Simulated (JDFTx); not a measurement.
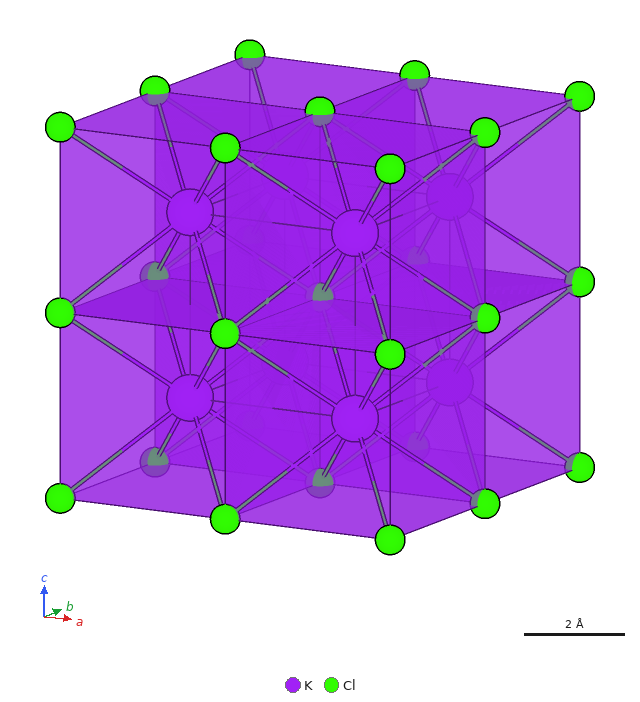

*The input geometry (polyhedral view of the cell of the calculation, seen at an oblique angle; polyhedra are completed across the faces of the cell). An atom can appear more than once, as a periodic image.*

KCl: band-structure run

KCl (Pm-3m, 2 atoms in the cell), computed with Kohn-Sham DFT of a periodic cell, r2SCAN, SG15-PBE-1.2, no spin polarisation (JDFTx 1.7.0 (patched build)).

The structure derives from a Materials Project entry.

**Output**
```
*************** JDFTx 1.7.0 (patched build) ***************

Input parsed successfully to the following command list (including defaults):
[... the input with its defaults ...]

---------- Initializing the Grid ----------
R =
[      7.25503            0            0  ]
[            0      7.25503            0  ]
[            0            0      7.25503  ]
unit cell volume = 381.872
G =
[   0.866046          0          0  ]
[          0   0.866046          0  ]
[          0          0   0.866046  ]
Minimum fftbox size, Smin = [  60  60  60  ]
Chosen fftbox size, S = [  60  60  60  ]

---------- Initializing tighter grid for wavefunction operations ----------
R =
[      7.25503            0            0  ]
[            0      7.25503            0  ]
[            0            0      7.25503  ]
unit cell volume = 381.872
G =
[   0.866046          0          0  ]
[          0   0.866046          0  ]
[          0          0   0.866046  ]
Minimum fftbox size, Smin = [  44  44  44  ]
Chosen fftbox size, S = [  48  48  48  ]

---------- Exchange Correlation functional ----------
Initialized LibXC exchange functional 'Re-regularized SCAN exchange by Furness et al'
Initialized LibXC correlation functional 'Re-regularized SCAN correlation by Furness et al'

---------- Setting up pseudopotentials ----------
Width of ionic core gaussian charges (only for fluid interactions / plotting) set to 0

Reading pseudopotential file 'pseudo/K.upf':
  'K' pseudopotential, 'PBE' functional
  Generated using ONCVPSP code by D. R. Hamann
  9 valence electrons, 0 orbitals, 6 projectors, 602 radial grid points, with lMax = 2
  Core radius for overlap checks: 2.06 bohrs.

Reading pseudopotential file 'pseudo/Cl.upf':
  'Cl' pseudopotential, 'PBE' functional
  Generated using ONCVPSP code by D. R. Hamann
  7 valence electrons, 0 orbitals, 4 projectors, 602 radial grid points, with lMax = 1
  Core radius for overlap checks: 2.06 bohrs.

Initialized 2 species with 2 total atoms.

Folded 50 k-points by 1x1x1 to 50 k-points.

---------- Setting up k-points, bands, fillings ----------
No reducable k-points.
Computing the number of bands and number of electrons
Calculating initial fillings.
nElectrons:  16.000000   nBands: 14   nStates: 50

----- Setting up reduced wavefunction bases (one per k-point) -----
average nbasis = 4619.920 , ideal nbasis = 4614.253

---------- Setting up ewald sum ----------
Optimum gaussian width for ewald sums = 2.578562 bohr.
Real space sum over 1331 unit cells with max indices [  5  5  5  ]
Reciprocal space sum over 2197 terms with max indices [  6  6  6  ]

---------- Allocating electronic variables ----------
Reading n from file 'run.n' ... done
Reading tau from file 'run.tau' ... done
Initializing wave functions:  (No orbitals for LCAO)  bandwidth-limited random numbers

----------- Band structure minimization -------------
Minimization will be done independently for each quantum number.

---- Minimization of quantum number:     0  [ +0.0000000 +0.0000000 +0.0000000 ]  0.040000000 ----
BandDavidson: Iter:   0  Eband: +0.220634043491711
BandDavidson: Iter:   1  Eband: +0.058598816766195  dEband: -1.620352e-01
BandDavidson: Iter:   2  Eband: +0.016741557531641  dEband: -4.185726e-02
BandDavidson: Iter:   3  Eband: +0.007324168588195  dEband: -9.417389e-03
[... 914 lines of inner loops ...]
BandDavidson: Iter:  14  Eband: +0.004980656246449  dEband: -1.570995e-06
BandDavidson: Iter:  15  Eband: +0.004979932063299  dEband: -7.241831e-07
BandDavidson: Converged (dEband<1.000000e-06)
	FillingsUpdate:  mu: +0.214526270  nElectrons: 16.000000

Dumping 'bands.eigStats' ...
	eMin: -1.012557 at state 0 ( [ +0.000000 +0.000000 +0.000000 ] spin 0 )
	HOMO: +0.063725 at state 43 ( [ +0.500000 +0.500000 +0.000000 ] spin 0 )
	mu  : +0.214526
	LUMO: +0.264076 at state 21 ( [ +0.000000 +0.000000 +0.000000 ] spin 0 )
	eMax: +0.509959 at state 12 ( [ +0.500000 +0.500000 +0.000000 ] spin 0 )
	HOMO-LUMO gap: +0.200351
	Optical gap  : +0.207909 at state 21 ( [ +0.000000 +0.000000 +0.000000 ] spin 0 )
Done!
```

This output came from the following input.

**Input file**
```
lattice \
    7.2550289788     0.0000000000     0.0000000000 \
    0.0000000000     7.2550289788     0.0000000000 \
    0.0000000000     0.0000000000     7.2550289788
coords-type Cartesian
ion K      0.0000000000     0.0000000000     0.0000000000 1
ion Cl     3.6275144894     3.6275144894     3.6275144894 1

ion-species pseudo/K.upf
ion-species pseudo/Cl.upf
elec-cutoff 40 320
elec-ex-corr mgga-x-r2scan mgga-c-r2scan
elec-smearing Fermi 0.0018374661
elec-n-bands 14
electronic-minimize nIterations 30 energyDiffThreshold 1e-06
davidson-band-ratio 1.3
forces-output-coords Cartesian
include path.kpoints
symmetries none
fix-electron-density run.$VAR

dump-name bands.$VAR
dump End Ecomponents EigStats BandEigs Kpoints Forces
```

**File path.kpoints**
```
kpoint +0.0000000000 +0.0000000000 +0.0000000000 0.020000000000
kpoint +0.0000000000 +0.0833333333 +0.0000000000 0.020000000000
kpoint +0.0000000000 +0.1666666667 +0.0000000000 0.020000000000
kpoint +0.0000000000 +0.2500000000 +0.0000000000 0.020000000000
kpoint +0.0000000000 +0.3333333333 +0.0000000000 0.020000000000
kpoint +0.0000000000 +0.4166666667 +0.0000000000 0.020000000000
kpoint +0.0000000000 +0.5000000000 +0.0000000000 0.020000000000
kpoint +0.0833333333 +0.5000000000 +0.0000000000 0.020000000000
kpoint +0.1666666667 +0.5000000000 +0.0000000000 0.020000000000
kpoint +0.2500000000 +0.5000000000 +0.0000000000 0.020000000000
kpoint +0.3333333333 +0.5000000000 +0.0000000000 0.020000000000
kpoint +0.4166666667 +0.5000000000 +0.0000000000 0.020000000000
kpoint +0.5000000000 +0.5000000000 +0.0000000000 0.020000000000
kpoint +0.4444444444 +0.4444444444 +0.0000000000 0.020000000000
kpoint +0.3888888889 +0.3888888889 +0.0000000000 0.020000000000
kpoint +0.3333333333 +0.3333333333 +0.0000000000 0.020000000000
kpoint +0.2777777778 +0.2777777778 +0.0000000000 0.020000000000
kpoint +0.2222222222 +0.2222222222 +0.0000000000 0.020000000000
kpoint +0.1666666667 +0.1666666667 +0.0000000000 0.020000000000
kpoint +0.1111111111 +0.1111111111 +0.0000000000 0.020000000000
kpoint +0.0555555556 +0.0555555556 +0.0000000000 0.020000000000
kpoint +0.0000000000 +0.0000000000 +0.0000000000 0.020000000000
kpoint +0.0454545455 +0.0454545455 +0.0454545455 0.020000000000
kpoint +0.0909090909 +0.0909090909 +0.0909090909 0.020000000000
kpoint +0.1363636364 +0.1363636364 +0.1363636364 0.020000000000
kpoint +0.1818181818 +0.1818181818 +0.1818181818 0.020000000000
kpoint +0.2272727273 +0.2272727273 +0.2272727273 0.020000000000
kpoint +0.2727272727 +0.2727272727 +0.2727272727 0.020000000000
kpoint +0.3181818182 +0.3181818182 +0.3181818182 0.020000000000
kpoint +0.3636363636 +0.3636363636 +0.3636363636 0.020000000000
kpoint +0.4090909091 +0.4090909091 +0.4090909091 0.020000000000
kpoint +0.4545454545 +0.4545454545 +0.4545454545 0.020000000000
kpoint +0.5000000000 +0.5000000000 +0.5000000000 0.020000000000
kpoint +0.4500000000 +0.5000000000 +0.4500000000 0.020000000000
kpoint +0.4000000000 +0.5000000000 +0.4000000000 0.020000000000
kpoint +0.3500000000 +0.5000000000 +0.3500000000 0.020000000000
kpoint +0.3000000000 +0.5000000000 +0.3000000000 0.020000000000
kpoint +0.2500000000 +0.5000000000 +0.2500000000 0.020000000000
kpoint +0.2000000000 +0.5000000000 +0.2000000000 0.020000000000
kpoint +0.1500000000 +0.5000000000 +0.1500000000 0.020000000000
kpoint +0.1000000000 +0.5000000000 +0.1000000000 0.020000000000
kpoint +0.0500000000 +0.5000000000 +0.0500000000 0.020000000000
kpoint +0.0000000000 +0.5000000000 +0.0000000000 0.020000000000
kpoint +0.5000000000 +0.5000000000 +0.0000000000 0.020000000000
kpoint +0.5000000000 +0.5000000000 +0.0833333333 0.020000000000
kpoint +0.5000000000 +0.5000000000 +0.1666666667 0.020000000000
kpoint +0.5000000000 +0.5000000000 +0.2500000000 0.020000000000
kpoint +0.5000000000 +0.5000000000 +0.3333333333 0.020000000000
kpoint +0.5000000000 +0.5000000000 +0.4166666667 0.020000000000
kpoint +0.5000000000 +0.5000000000 +0.5000000000 0.020000000000
```

Launch command:
```bash
jdftx -c 1 -i bands.in -o bands.out
```

**Results in brief**

| quantity | value |
| --- | --- |
| outcome | converged |
| space group (tolerance 0.01 Å) | Pm-3m (221) |
| electrons treated | 16 |
| gap on the band path | 5.45 eV |
| hardware | 1 thread of AMD EPYC (Zen 5), 32 GiB of memory available, shared host |
| wall time | 54 s |
| peak memory | 0.12 GiB |

**Remarks**

Points of doubt noted for this run: metagga forces on grid.
